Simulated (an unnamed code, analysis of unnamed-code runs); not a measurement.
# Li vacancy with H in LiTaO3: local vibrational mode, PBE

Subject: Li vacancy with H in LiTaO3. Wanted: its local vibrational mode, in one set-up (PBE, 80-site cell, PBE lattice, 420 eV, k: the single point 1/4 1/4 1/4). The model is a cell of 80 host atoms with 1 Li taken out and 1 H put in. The frequencies come from force constants among the defect atom and its neighbours, with the masses of the isotopes named. A local or semilocal functional is the cheapest first rung.

Measured beforehand: O-H stretch, 1H: 3475 cm⁻¹, by FT-IR absorption (“Optical Properties of Mg, Fe, Co-Doped Near-Stoichiometric LiTaO3 Single Crystals”, 2012, pmc:5448910). The calculation is set beside it at the end.

Method: plane-wave PAW DFT, PBE; relaxation of all atoms of a defect supercell, in the unnamed code.

## (1) Set-up

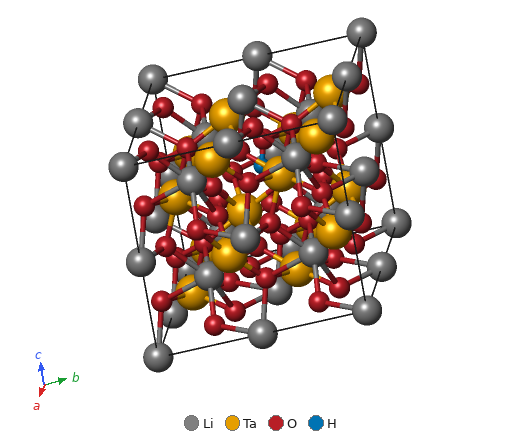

Start, viewed slightly off an axis; lithium grey, tantalum orange, oxygen red, hydrogen blue. Bonds to atoms that aren't drawn are left out. Some periodic images of atoms are drawn too.

The cell holds 80 atoms: 15 Li, 16 Ta, 48 O and 1 H. Cell: a = 11.049 Å, b = 11.049 Å, c = 11.049 Å, α = 56.1°, β = 56.1°, γ = 56.1°. It derives from LiTaO3 (space group R3c). Nearest the centre at fractional (0.608, 0.608, 0.607): H80 at 1.08 Å, O65 at 2.07 Å, O56 at 2.08 Å, O37 at 2.08 Å, O68 at 2.28 Å, O39 at 2.28 Å, O60 at 2.29 Å, Ta3 at 3.00 Å.

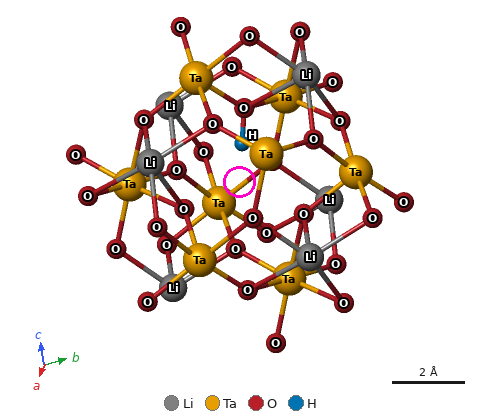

The atoms within 5 Å of the centre. A ring marks the centre wherever it is empty.

The host's primitive cell comes from a first run (plane-wave PAW DFT, PBE; relaxation of the host's cell and atoms): vectors of 5.525, 5.525 and 5.525 Å. That is 10.83 Å³ an atom, 2.5 % over the diffraction cell's volume. The supercell is built on it.

## (2) Relaxation, charge 0

Every later number rests on the structure around the defect, so the atoms are relaxed at the host's lattice first.

relax/input.yaml

```yaml
relax:
  f_tol: 0.01
  max_steps: 80
  random_displacement: { amplitude: 0.02, seed: 990 }
crystal:
  lattice:
    - [5.1915499, 2.9973427, 9.28150884]
    - [-5.1915499, 2.9973427, 9.28150884]
    - [0.0, -5.9946855, 9.28150881]
  atoms:
    - { symbol: Li, position: [0.358739672, 0.358739672, 0.358739672] }
    - { symbol: Li, position: [0.108739672, 0.108739672, 0.108739672] }
    - { symbol: Ta, position: [0.499806677, 0.499806677, 0.499806677] }
    - { symbol: Ta, position: [0.249806677, 0.249806677, 0.249806677] }
    - { symbol: O, position: [0.136613304, 0.31876062, 0.440529727] }
    - { symbol: O, position: [0.31876062, 0.440529727, 0.136613304] }
    - { symbol: O, position: [0.440529727, 0.136613304, 0.31876062] }
    - { symbol: O, position: [0.190529727, 0.06876062, 0.386613304] }
    - { symbol: O, position: [0.386613304, 0.190529727, 0.06876062] }
    - { symbol: O, position: [0.06876062, 0.386613304, 0.190529727] }
    - { symbol: Li, position: [0.358739672, 0.358739672, 0.858739672] }
    - { symbol: Li, position: [0.108739672, 0.108739672, 0.608739672] }
    - { symbol: Ta, position: [0.499806677, 0.499806677, 0.999806677] }
    - { symbol: Ta, position: [0.249806677, 0.249806677, 0.749806677] }
    - { symbol: O, position: [0.136613304, 0.31876062, 0.940529727] }
    - { symbol: O, position: [0.31876062, 0.440529727, 0.636613304] }
    - { symbol: O, position: [0.440529727, 0.136613304, 0.81876062] }
    - { symbol: O, position: [0.190529727, 0.06876062, 0.886613304] }
    - { symbol: O, position: [0.386613304, 0.190529727, 0.56876062] }
    - { symbol: O, position: [0.06876062, 0.386613304, 0.690529727] }
    - { symbol: Li, position: [0.358739672, 0.858739672, 0.358739672] }
    - { symbol: Li, position: [0.108739672, 0.608739672, 0.108739672] }
    - { symbol: Ta, position: [0.499806677, 0.999806677, 0.499806677] }
    - { symbol: Ta, position: [0.249806677, 0.749806677, 0.249806677] }
    - { symbol: O, position: [0.136613304, 0.81876062, 0.440529727] }
    - { symbol: O, position: [0.31876062, 0.940529727, 0.136613304] }
    - { symbol: O, position: [0.440529727, 0.636613304, 0.31876062] }
    - { symbol: O, position: [0.190529727, 0.56876062, 0.386613304] }
    - { symbol: O, position: [0.386613304, 0.690529727, 0.06876062] }
    - { symbol: O, position: [0.06876062, 0.886613304, 0.190529727] }
    - { symbol: Li, position: [0.358739672, 0.858739672, 0.858739672] }
    - { symbol: Li, position: [0.108739672, 0.608739672, 0.608739672] }
    - { symbol: Ta, position: [0.499806677, 0.999806677, 0.999806677] }
    - { symbol: Ta, position: [0.249806677, 0.749806677, 0.749806677] }
    - { symbol: O, position: [0.136613304, 0.81876062, 0.940529727] }
    - { symbol: O, position: [0.31876062, 0.940529727, 0.636613304] }
    - { symbol: O, position: [0.440529727, 0.636613304, 0.81876062] }
    - { symbol: O, position: [0.190529727, 0.56876062, 0.886613304] }
    - { symbol: O, position: [0.386613304, 0.690529727, 0.56876062] }
    - { symbol: O, position: [0.06876062, 0.886613304, 0.690529727] }
    - { symbol: Li, position: [0.858739672, 0.358739672, 0.358739672] }
    - { symbol: Li, position: [0.608739672, 0.108739672, 0.108739672] }
    - { symbol: Ta, position: [0.999806677, 0.499806677, 0.499806677] }
    - { symbol: Ta, position: [0.749806677, 0.249806677, 0.249806677] }
    - { symbol: O, position: [0.636613304, 0.31876062, 0.440529727] }
    - { symbol: O, position: [0.81876062, 0.440529727, 0.136613304] }
    - { symbol: O, position: [0.940529727, 0.136613304, 0.31876062] }
    - { symbol: O, position: [0.690529727, 0.06876062, 0.386613304] }
    - { symbol: O, position: [0.886613304, 0.190529727, 0.06876062] }
    - { symbol: O, position: [0.56876062, 0.386613304, 0.190529727] }
    - { symbol: Li, position: [0.858739672, 0.358739672, 0.858739672] }
    - { symbol: Li, position: [0.608739672, 0.108739672, 0.608739672] }
    - { symbol: Ta, position: [0.999806677, 0.499806677, 0.999806677] }
    - { symbol: Ta, position: [0.749806677, 0.249806677, 0.749806677] }
    - { symbol: O, position: [0.636613304, 0.31876062, 0.940529727] }
    - { symbol: O, position: [0.81876062, 0.440529727, 0.636613304] }
    - { symbol: O, position: [0.940529727, 0.136613304, 0.81876062] }
    - { symbol: O, position: [0.690529727, 0.06876062, 0.886613304] }
    - { symbol: O, position: [0.886613304, 0.190529727, 0.56876062] }
    - { symbol: O, position: [0.56876062, 0.386613304, 0.690529727] }
    - { symbol: Li, position: [0.858739672, 0.858739672, 0.358739672] }
    - { symbol: Li, position: [0.608739672, 0.608739672, 0.108739672] }
    - { symbol: Ta, position: [0.999806677, 0.999806677, 0.499806677] }
    - { symbol: Ta, position: [0.749806677, 0.749806677, 0.249806677] }
    - { symbol: O, position: [0.636613304, 0.81876062, 0.440529727] }
    - { symbol: O, position: [0.81876062, 0.940529727, 0.136613304] }
    - { symbol: O, position: [0.940529727, 0.636613304, 0.31876062] }
    - { symbol: O, position: [0.690529727, 0.56876062, 0.386613304] }
    - { symbol: O, position: [0.886613304, 0.690529727, 0.06876062] }
    - { symbol: O, position: [0.56876062, 0.886613304, 0.190529727] }
    - { symbol: Li, position: [0.858739672, 0.858739672, 0.858739672] }
    - { symbol: Ta, position: [0.999806677, 0.999806677, 0.999806677] }
    - { symbol: Ta, position: [0.749806677, 0.749806677, 0.749806677] }
    - { symbol: O, position: [0.636613304, 0.81876062, 0.940529727] }
    - { symbol: O, position: [0.81876062, 0.940529727, 0.636613304] }
    - { symbol: O, position: [0.940529727, 0.636613304, 0.81876062] }
    - { symbol: O, position: [0.690529727, 0.56876062, 0.886613304] }
    - { symbol: O, position: [0.886613304, 0.690529727, 0.56876062] }
    - { symbol: O, position: [0.56876062, 0.886613304, 0.690529727] }
    - { symbol: H, position: [0.522608727, 0.623428304, 0.71761362] }
basis:
  ecutwfc: 420
  xc_grid: 2
hamiltonian:
  xc: pbe
kpoints:
  mp_grid: { grid: [1, 1, 1], shift: [0.25, 0.25, 0.25] }
scf:
  occupations: { method: fermi_dirac, width: 0.01 }
  max_iter: 120
output:
  forces: true
checkpoint:
  write: "../relax.run"
  compress: false
  write_wavefunctions: true
  write_every: 100000
```

Started as:

```
$ dft run input.yaml --threads 4 --pin off --max-ram 7536MiB --backend cpu --events-out ev --progress --plain --runs-dir out
```

Numbers of over 12 decimals in the logs are rounded to 6 here.

The log of the run:

```text
[... repeated set-up lines and file paths are left out, and long positions are rounded to six places ...]
Engine: dft, x86_64-unknown-linux-gnu
Pseudopotentials: kind: paw
Pseudopotential: Li, paw, valence charge 3, recommended cutoff 420 eV (normal), Li.paw
Pseudopotential: Ta, paw, valence charge 13, recommended cutoff 420 eV (normal), Ta.paw
Pseudopotential: O, paw, valence charge 6, recommended cutoff 420 eV (normal), O.paw
Pseudopotential: H, paw, valence charge 1, recommended cutoff 420 eV (normal), H.paw
Functional definition: PBE
  parameter kappa = 0.804
  parameter beta = 0.066725
  exchange = pbe_x(kappa = kappa, mu = beta*pi^2/3)
  correlation = pbe_c(beta = beta)
Crystal: 80 atoms, lattice volume = 866.569 Å³
Basis set: ecut = 420 eV, 16993 PW (Γ), exchange–correlation on 150×150×150 points (8 copies of the dense FFT grid, shifted against one another)
Bands: 351, of which v1, the nominal top of the filled ones, is band 271 counted from 1 (270 counted from 0)
Symmetry: 1 space group operations
k-points: 1
Non-local potential: Li, projectors of the file, l = 0: 3, l = 1: 2, l = 2: 1
Non-local potential: Ta, projectors of the file, l = 0: 3, l = 1: 2, l = 2: 2, l = 3: 1
Non-local potential: O, projectors of the file, l = 0: 2, l = 1: 2, l = 2: 1
Non-local potential: H, projectors of the file, l = 0: 2, l = 1: 1
PAW form: soft (Blöchl's): semilocal exchange-correlation on the pseudo side does not see the compensation charge
PAW one-centre angular grid: Li, 110 points (default); XC on 64 Gauss nodes
PAW one-centre angular grid: Ta, 590 points (default); XC on 64 Gauss nodes
PAW one-centre angular grid: O, 110 points (default); XC on 64 Gauss nodes
PAW one-centre angular grid: H, 110 points (default); XC on 64 Gauss nodes
Initial density: superposition of atomic densities (neutral atoms: chi_scale 0, normalization atom), corrected by the library's trained network
Initial wavefunctions: pseudopotential atomic-orbital guess
Functional: x = pbe(κ = 0.804, μ = 0.219515), c = pbe(β = 0.066725)
SCF iter   1: F=—  HF=-189333.994113 eV  |F-HF|=—  |Δ(HF+E_count)|=         —  Δρ=1.81e-3  dr2=1.96e-2  ethr=1.77e-3  ⟨swp⟩=6.0  Hψ=1326  notcnv=0  defer=60
preconditioner: auto → Resta (q_TF=auto, 2.523 Å⁻¹)  ε∞=5.0  [insulator: Δε(μ)=3.621 eV  Ē_g=12.342 eV  σ=0.010 eV  W_gap=1.00  n_scr=234 (ndim 8)  ℏωp=24.7 eV  f_vac=0.022  D(μ)=0.00/eV (n_scr^D=0)  ε∞_Penn≈5.0]
SCF iter   2: F=—  HF=-189333.998437 eV  |F-HF|=—  |Δ(HF+E_count)|=   4.32e-3  Δρ=9.56e-4  dr2=4.27e-3  ethr=3.62e-6  ⟨swp⟩=3.0  Hψ=681  notcnv=0  defer=75
SCF iter   3: F=—  HF=-189334.003337 eV  |F-HF|=—  |Δ(HF+E_count)|=   4.90e-3  Δρ=4.15e-4  dr2=1.39e-3  ethr=7.87e-7  ⟨swp⟩=2.0  Hψ=472  notcnv=0  defer=75
SCF iter   4: F=—  HF=-189334.003849 eV  |F-HF|=—  |Δ(HF+E_count)|=   5.12e-4  Δρ=1.12e-4  dr2=1.08e-4  ethr=2.56e-7  ⟨swp⟩=2.0  Hψ=468  notcnv=0  defer=75
SCF iter   5: F=—  HF=-189334.003897 eV  |F-HF|=—  |Δ(HF+E_count)|=   4.76e-5  Δρ=5.53e-5  dr2=2.52e-5  ethr=1.98e-8  ⟨swp⟩=3.0  Hψ=469  notcnv=0  defer=75
SCF iter   6: F=—  HF=-189334.003902 eV  |F-HF|=—  |Δ(HF+E_count)|=   4.86e-6  Δρ=2.01e-5  dr2=3.37e-6  ethr=4.64e-9  ⟨swp⟩=3.0  Hψ=470  notcnv=0  defer=75
SCF iter   7: F=-189334.003904 eV  HF=-189334.003904 eV  |F-HF|=2.40e-7  |Δ(HF+E_count)|=   2.53e-6  Δρ=1.11e-5  dr2=9.86e-7  ethr=4.61e-10  ⟨swp⟩=4.0  Hψ=1037  notcnv=0
SCF 1 converged in 7 iterations: F = -189334.003904 eV  dr2 = 9.86e-7
  greatest PAW one-centre occupation: 1.000 electrons in one spin orbital (limit 2), on the Li atom at site 1 (counted from 0), in its partial waves of l = 0
relax step   1: F+E_penalty+E_count = -189334.00390406 eV  Δ(F+E_penalty+E_count) = +0.000e0 eV  max|allowed force component| = 2.509e0 eV/Å  Δτ_max = 0.0000 Å  (7 SCF iters, dr2 threshold 2.50e-6 eV, accepted)
[... the SCF cycles and remarks between the steps are left out from here to the last step ...]
relax step   2: F+E_penalty+E_count = -189334.73337524 eV  Δ(F+E_penalty+E_count) = -7.295e-1 eV  max|allowed force component| = 9.001e-1 eV/Å  Δτ_max = 0.1990 Å  (6 SCF iters, dr2 threshold 1.00e-4 eV, accepted)
relax step   3: F+E_penalty+E_count = -189334.83009949 eV  Δ(F+E_penalty+E_count) = -9.672e-2 eV  max|allowed force component| = 5.822e-1 eV/Å  Δτ_max = 0.0860 Å  (5 SCF iters, dr2 threshold 5.06e-5 eV, accepted)
relax step   4: F+E_penalty+E_count = -189334.88395110 eV  Δ(F+E_penalty+E_count) = -5.385e-2 eV  max|allowed force component| = 2.820e-1 eV/Å  Δτ_max = 0.0361 Å  (5 SCF iters, dr2 threshold 4.36e-5 eV, accepted)
relax step   5: F+E_penalty+E_count = -189334.90712921 eV  Δ(F+E_penalty+E_count) = -2.318e-2 eV  max|allowed force component| = 1.187e-1 eV/Å  Δτ_max = 0.0425 Å  (6 SCF iters, dr2 threshold 1.87e-5 eV, accepted)
relax step   6: F+E_penalty+E_count = -189334.90236306 eV  Δ(F+E_penalty+E_count) = +4.766e-3 eV  max|allowed force component| = 1.179e-1 eV/Å  Δτ_max = 0.1409 Å  (7 SCF iters, dr2 threshold 2.50e-6 eV, rejected (line search))
relax step   7: F+E_penalty+E_count = -189334.91663204 eV  Δ(F+E_penalty+E_count) = -9.503e-3 eV  max|allowed force component| = 5.720e-2 eV/Å  Δτ_max = 0.0279 Å  (9 SCF iters, accepted)
relax step   8: F+E_penalty+E_count = -189334.91724563 eV  Δ(F+E_penalty+E_count) = -6.136e-4 eV  max|allowed force component| = 3.531e-2 eV/Å  Δτ_max = 0.0131 Å  (7 SCF iters, dr2 threshold 5.80e-7 eV, accepted)
relax step   9: F+E_penalty+E_count = -189334.91751237 eV  Δ(F+E_penalty+E_count) = -2.667e-4 eV  max|allowed force component| = 1.492e-2 eV/Å  Δτ_max = 0.0081 Å  (7 SCF iters, dr2 threshold 2.89e-7 eV, accepted)
SCF iter   1: F=—  HF=-189334.917585 eV  |F-HF|=—  |Δ(HF+E_count)|=         —  Δρ=2.74e-4  dr2=6.34e-4  ethr=1.16e-6  ⟨swp⟩=4.0  Hψ=768  notcnv=0  defer=75
SCF iter   2: F=—  HF=-189334.917528 eV  |F-HF|=—  |Δ(HF+E_count)|=   5.63e-5  Δρ=1.49e-4  dr2=1.56e-4  ethr=1.17e-7  ⟨swp⟩=1.0  Hψ=404  notcnv=0  defer=75
SCF iter   3: F=—  HF=-189334.917490 eV  |F-HF|=—  |Δ(HF+E_count)|=   3.85e-5  Δρ=7.34e-5  dr2=5.91e-5  ethr=2.88e-8  ⟨swp⟩=2.0  Hψ=426  notcnv=0  defer=75
SCF iter   4: F=—  HF=-189334.917658 eV  |F-HF|=—  |Δ(HF+E_count)|=   1.68e-4  Δρ=1.64e-5  dr2=3.03e-6  ethr=1.09e-8  ⟨swp⟩=2.0  Hψ=420  notcnv=0  defer=75
SCF iter   5: F=—  HF=-189334.917658 eV  |F-HF|=—  |Δ(HF+E_count)|=   2.69e-7  Δρ=6.24e-6  dr2=3.10e-7  ethr=5.58e-10  ⟨swp⟩=2.0  Hψ=528  notcnv=0  defer=75
SCF iter   6: F=—  HF=-189334.917658 eV  |F-HF|=—  |Δ(HF+E_count)|=   1.22e-7  Δρ=4.82e-6  dr2=1.77e-7  ethr=1.85e-11  ⟨swp⟩=4.0  Hψ=1040  notcnv=0
SCF iter   7: F=-189334.917658 eV  HF=-189334.917658 eV  |F-HF|=6.81e-9  |Δ(HF+E_count)|=   1.46e-8  Δρ=9.30e-7  dr2=7.33e-9  ethr=1.85e-11  ⟨swp⟩=2.0  Hψ=974  notcnv=0
SCF 10 converged in 7 iterations: F = -189334.917658 eV  dr2 = 7.33e-9
relax step  10: F+E_penalty+E_count = -189334.91765827 eV  Δ(F+E_penalty+E_count) = -1.459e-4 eV  max|allowed force component| = 7.041e-3 eV/Å  Δτ_max = 0.0066 Å  (7 SCF iters, accepted)
NSCF: frozen V_eff on 1 k-points
the band table was solved once a step of the walk had ended and its energy, with any forces and stress, was formed, with the checks that follow a solve (1413 applications of the Hamiltonian). They found nothing against the state; [...]
SCF converged after 7 iterations
Free energy (F): -189334.917658 eV
Harris-Foulkes:  -189334.917658 eV  (|F-HF|=6.81e-9)
Internal energy: -189334.917658 eV  (E = F + TS)
E sigma→0 (E₀):  -189334.917658 eV
Fermi energy:    9.279226 eV
--- Per-component energies (eV) ---
  E_band       = -4861.899647
  E_kinetic    = 14567.260428
  E_local      = -32570.681063  (includes V_loc(G=0)·N_el)
  E_nonlocal   = 2032.742387
  E_hartree    = 11411.988165
  E_xc         = -7202.950432
  E_vxc        = -7995.790140  (∫ρ·V_xc dr)
  E_paw        = -142255.577846  (= ΣΔE_a)
  E_vpaw       = -3719.527934  (= ΣTr[D̂ρ^β])
  E_aug_tail   = 0.119753  (compensation charges beyond the density's cutoff)
  E_ewald      = -35317.819050
  E_smearing   = -0.000000  (= −TS)
  E_closure    = -0.000000  (closes the sum)
  Σ components = -189334.917658   (vs F -189334.917658, Δ=0.00e0)
--- Forces (eV/Å), atoms counted from 1 ---
  atom   1  Li     0.00065990     0.00194751    -0.00167162
  atom   2  Li    -0.00042496    -0.00055084     0.00192261
  [... 10 atoms left out ...]
  atom  13  Ta     0.00329937     0.00124904    -0.00493409
  [... 20 atoms left out ...]
  atom  34  Ta     0.00342065    -0.00195856     0.00445391
  [... 1 atom left out ...]
  atom  36  O      0.00187189    -0.00044944    -0.00132774
  atom  37  O      0.00310550     0.00503943    -0.00236886
  [... 1 atom left out ...]
  atom  39  O     -0.00050420    -0.00100036     0.00358624
  [... 16 atoms left out ...]
  atom  56  O     -0.00012139     0.00461907     0.00311524
  [... 3 atoms left out ...]
  atom  60  O     -0.00431418     0.00097988    -0.00476407
  [... 4 atoms left out ...]
  atom  65  O     -0.00325159     0.00013422     0.00121801
  [... 2 atoms left out ...]
  atom  68  O      0.00042900    -0.00091123    -0.00023358
  [... 11 atoms left out ...]
  atom  80  H     -0.00604523    -0.00202309    -0.00272334
  max |Σ_I F_I| component: 8.71e-6 eV/Å
--- Band table (eV) ---
  k-point 0: bands = ["-59.8342", "-59.7873", "-59.7631", "-59.7212", [... 343 left out ...] "17.4812", "17.4990", "17.5467", "17.5835"]
--- Relaxed structure (10 steps of the walk, 9 accepted, 0 SCFs on fresh bases) ---
  F+E_penalty+E_count = -189334.91765827 eV   max|allowed force component| = 7.041e-3 eV/Å
  atoms:
    - { symbol: Li, position: [0.351937, 0.355039, 0.370175] }
    - { symbol: Li, position: [0.113435, 0.106395, 0.104135] }
    [... 10 atoms left out ...]
    - { symbol: Ta, position: [0.503185, 0.487994, 1.017376] }
    [... 20 atoms left out ...]
    - { symbol: Ta, position: [0.244938, 0.753544, 0.744896] }
    [... 1 atom left out ...]
    - { symbol: O, position: [0.318396, 0.940086, 0.634050] }
    - { symbol: O, position: [0.449679, 0.636444, 0.811600] }
    [... 1 atom left out ...]
    - { symbol: O, position: [0.379490, 0.692950, 0.567410] }
    [... 16 atoms left out ...]
    - { symbol: O, position: [0.824403, 0.432269, 0.641639] }
    [... 3 atoms left out ...]
    - { symbol: O, position: [0.565414, 0.382391, 0.692616] }
    [... 4 atoms left out ...]
    - { symbol: O, position: [0.639214, 0.826357, 0.432282] }
    [... 2 atoms left out ...]
    - { symbol: O, position: [0.691534, 0.565597, 0.381764] }
    [... 11 atoms left out ...]
    - { symbol: H, position: [0.544339, 0.627166, 0.718761] }
```

Wall time 91 s (4 threads of Intel Xeon Platinum 8375C at 2.90GHz (Ice Lake), shared host); peak memory 2.1 GiB.

[end of part 1 of 2]

[Logs are printed without paths, hosts, clocks, repeated set-up lines and the standing remarks that a program may print on its own settings, such as how far it seeks lower states.]

[Hosts, paths, dates, database ids (printed as entryN), source tags and the programs' standing remarks are cut or masked in the printed files.]

[For some hosts the program warned that the k-mesh of the response run may be too coarse for force constants and the static dielectric constant; such warnings are not shown here.]
